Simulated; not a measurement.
# Geometry relaxation, with input and output: MoS2 (charge −1)

The run: geometry relaxation of MoS2, charge −1, multiplicity 4. Method and program: UKS PBE0-D4/def2-TZVPD.

The geometry: PBE0-D4/def2-TZVPD start. Figures and captions count atoms from 1; the log counts them from 0 in places.

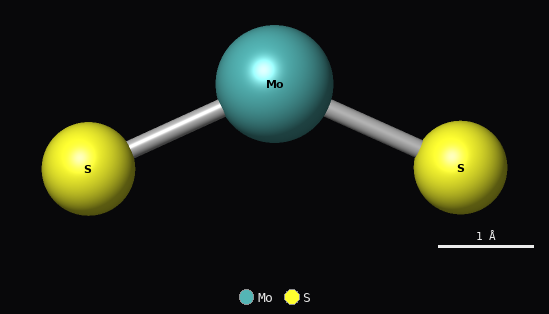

*The starting structure (ball-and-stick view, seen on its broad side). Sticks mark near contacts.*

Bond lengths as drawn: Mo–S 2.16 Å.

## The input
```yaml
crystal:
  periodic: [false, false, false]
  atoms:
    - {symbol: Mo, position_ang: [0.462569, 0.188733, 0.316948]}
    - {symbol: S, position_ang: [-0.123809, -1.845720, 0.727549]}
    - {symbol: S, position_ang: [-0.338759, 1.656987, -1.044497]}
basis:
  gaussian: {orbitals: def2-TZVPD}
total_charge: -1
magnetization: {spin_polarized: true, initial_magnetization: 3}
hamiltonian: {xc: pbe0, dispersion: d4}
scf: {lower_state_search: "off"}
output: {orbitals: {seedname: orbitals}}
relax: {f_tol: 0.02, max_steps: 100}
```

Hardware: 4 threads of AMD EPYC, 23 GiB of memory available, shared host.

Launch command:
```bash
dft run in.yaml --threads 4 --pin off --events-out ev --progress --plain --max-ram 3916MiB
```

## The program's output
```
Functional definition: PBE0
  name "PBE0"
  cite "Adamo & Barone, J. Chem. Phys. 110, 6158 (1999) doi:10.1063/1.478522"
  cite "Perdew, Burke & Ernzerhof, Phys. Rev. Lett. 77, 3865 (1996) doi:10.1103/PhysRevLett.77.3865"
  parent pbe
  parameter a = 0.25
  parameter kappa = 0.804
  parameter beta = 0.06672455060314922
  exchange = (1 - a)*pbe_x(kappa = kappa, mu = beta*pi^2/3) + a*exact_x
  correlation = pbe_c(beta = beta)
these checks for a lower state are left out or cut short: stability, starts, cluster_reference, orbital_swaps, neighbouring_geometries, increment
1008 factors; their error is unknown
mean field evaluation 1: about -23521.6097 eV, gradient 1.3e1 eV
mean field evaluation 2: about -23513.2631 eV, gradient 4.6e1 eV
mean field evaluation 4: about -23522.6983 eV, gradient 2.1e0 eV
mean field evaluation 8: about -23522.7570 eV, gradient 4.4e-2 eV
mean field evaluation 16: about -23522.8830 eV, gradient 5.6e-4 eV
mean field -23522.88296525 eV, -864.4500045903 hartree, gradient 6.7e-6 eV, S^2 3.822581; 0 other end points of the search recorded, 0 dependent functions left out
the calculation of the forces begins
reference -23522.88299894 eV, -864.4500058282 hartree; 25, 22 occupied and 107, 110 virtual orbitals, 1008 factors
relax step   1: F+E_penalty+E_count = -23522.98436438 eV  Δ(F+E_penalty+E_count) = +0.000e0 eV  max|allowed force component| = 2.527e-1 eV/Å  Δτ_max = 0.0000 Å  (20 SCF iters, accepted)
these checks for a lower state are left out or cut short: stability, starts, cluster_reference, orbital_swaps, neighbouring_geometries, increment
1008 factors; their error is unknown
mean field -23522.89897301 eV, -864.4505928646 hartree, gradient 1.8e-6 eV, S^2 3.829252; 0 other end points of the search recorded, 0 dependent functions left out
the calculation of the forces begins
reference -23522.89900673 eV, -864.4505941039 hartree; 25, 22 occupied and 107, 110 virtual orbitals, 1008 factors
relax step   2: F+E_penalty+E_count = -23522.99888707 eV  Δ(F+E_penalty+E_count) = -1.452e-2 eV  max|allowed force component| = 8.833e-2 eV/Å  Δτ_max = 0.0445 Å  (26 SCF iters, accepted)
these checks for a lower state are left out or cut short: stability, starts, cluster_reference, orbital_swaps, neighbouring_geometries, increment
1008 factors; their error is unknown
mean field evaluation 32: about -23522.7323 eV, gradient 3.6e0 eV
mean field -23522.90323637 eV, -864.4507495401 hartree, gradient 3.3e-6 eV, S^2 3.831656; 0 other end points of the search recorded, 0 dependent functions left out
the calculation of the forces begins
reference -23522.90327004 eV, -864.4507507776 hartree; 25, 22 occupied and 107, 110 virtual orbitals, 1008 factors
relax step   3: F+E_penalty+E_count = -23523.00210660 eV  Δ(F+E_penalty+E_count) = -3.220e-3 eV  max|allowed force component| = 6.520e-2 eV/Å  Δτ_max = 0.0484 Å  (25 SCF iters, accepted)
these checks for a lower state are left out or cut short: stability, starts, cluster_reference, orbital_swaps, neighbouring_geometries, increment
1008 factors; their error is unknown
mean field -23522.90351387 eV, -864.4507597382 hartree, gradient 2.2e-6 eV, S^2 3.832433; 0 other end points of the search recorded, 0 dependent functions left out
the calculation of the forces begins
reference -23522.90354757 eV, -864.4507609764 hartree; 25, 22 occupied and 107, 110 virtual orbitals, 1008 factors
relax step   4: F+E_penalty+E_count = -23523.00241066 eV  Δ(F+E_penalty+E_count) = -3.041e-4 eV  max|allowed force component| = 1.171e-2 eV/Å  Δτ_max = 0.0072 Å  (27 SCF iters, accepted)
```

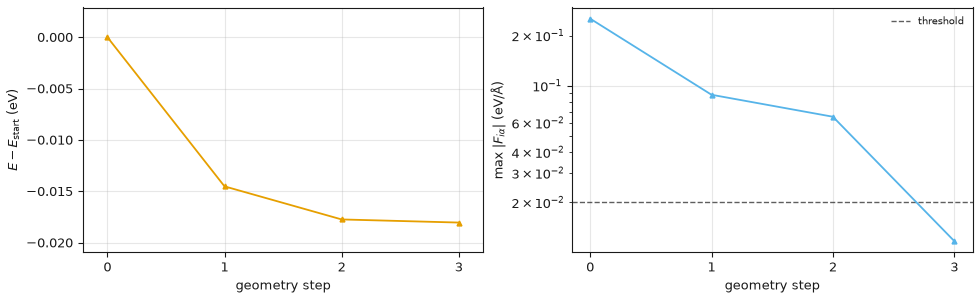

*Progress of the relaxation, step by step (the first geometry is step 0 here and step 1 in the log).*

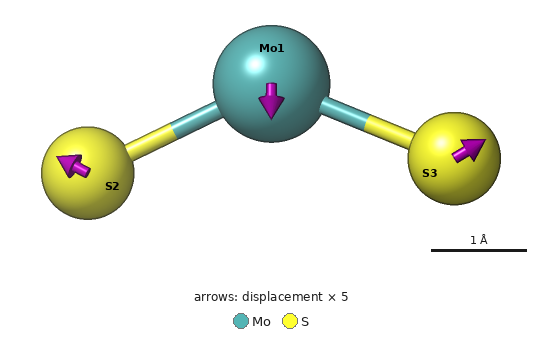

*The starting structure with the displacements as pink arrows, magnified 5 times (ball-and-stick view, seen at a tilt). The two geometries are laid on each other by the best rigid fit.*

The largest moves after the best rigid fit, 0.079 Å, are those of Mo1, S2 and S3. Largest moves by element: S 0.079 Å, Mo 0.079 Å. Among the contacts that change: Mo1–S2 2.157 → 2.175 Å. Among the angles that change: S2–Mo1–S3 131.4° → 138.6°. After 3 geometry steps the energy has fallen by 0.018 eV. Largest force component: 0.25 eV/Å at the start, 0.012 eV/Å at the end. (Atoms are counted from 1 in the order of the input.)

```
Total energy: -23523.00244435 eV, -864.4543953661 hartree
Atom 0 at     0.400886     0.163566     0.274684 Å, force    -0.005717    -0.002333    -0.003917 eV/Å
Atom 1 at    -0.089215    -1.894293     0.779621 Å, force     0.002212     0.011708    -0.003375 eV/Å
Atom 2 at    -0.311671     1.730728    -1.054305 Å, force     0.003506    -0.009376     0.007292 eV/Å
Dipole moment:     0.293850     0.119894     0.201344 e Å
Checks for a lower state left out: stability, starts, cluster_reference, orbital_swaps, neighbouring_geometries, increment
```

## Trajectory as extended XYZ (Å, eV, eV/Å), 4 frames, from step=1 to step=4
```
3
Properties=species:S:1:pos:R:3:forces:R:3 step=1 energy=-23522.98436
Mo    0.4626    0.1887    0.3169    0.0126   0.0051   0.0086
S    -0.1238   -1.8457    0.7275    0.0091  -0.2527   0.1222
S    -0.3388    1.6570   -1.0445   -0.0216   0.2476  -0.1309
3
Properties=species:S:1:pos:R:3:forces:R:3 step=2 energy=-23522.99889
Mo    0.4331    0.1767    0.2968   -0.0883  -0.0360  -0.0605
S    -0.1069   -1.8757    0.7558    0.0446   0.0103   0.0341
S    -0.3262    1.6989   -1.0526    0.0437   0.0257   0.0264
3
Properties=species:S:1:pos:R:3:forces:R:3 step=3 energy=-23523.00211
Mo    0.3953    0.1613    0.2708    0.0568   0.0232   0.0389
S    -0.0864   -1.8941    0.7820   -0.0251  -0.0652   0.0077
S    -0.3089    1.7328   -1.0528   -0.0317   0.0420  -0.0466
3
Properties=species:S:1:pos:R:3:forces:R:3 step=4 energy=-23523.00241
Mo    0.4009    0.1636    0.2747   -0.0057  -0.0023  -0.0039
S    -0.0892   -1.8943    0.7796    0.0022   0.0117  -0.0034
S    -0.3117    1.7307   -1.0543    0.0035  -0.0094   0.0073
```

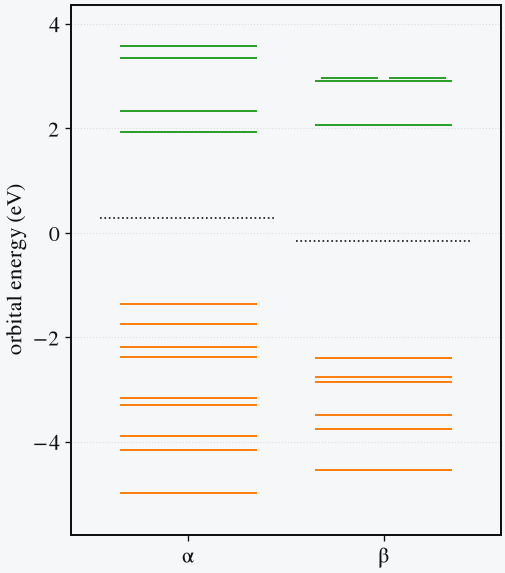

*Orbital energies near the frontier for α and β spins; the dotted line parts filled from empty levels, and levels within 0.02 eV of each other stand side by side.*

α: highest filled −1.37 eV, lowest empty 1.93 eV, 3.30 eV apart; β: highest filled −2.39 eV, lowest empty 2.06 eV, 4.45 eV apart.

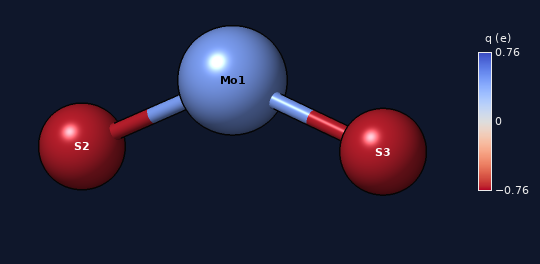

*Mulliken charges, as the colour of each atom (ball-and-stick view, seen at a tilt; atoms are numbered from 1 in the order of the input).*

By element: Mo +0.44 and S −0.72 e.

## Key numbers

```tsv
quantity	value
outcome	converged
total energy	−23523.0024 eV
mean-field energy	−23522.9035 eV
dispersion energy	−0.0989 eV
⟨S²⟩	3.832
HOMO (either spin)	−1.37 eV
LUMO (either spin)	1.93 eV
largest force (length of the vector) at the end	0.012 eV/Å
wall time	5 s (CPU time 18 s)
peak memory	0.4 GiB
```
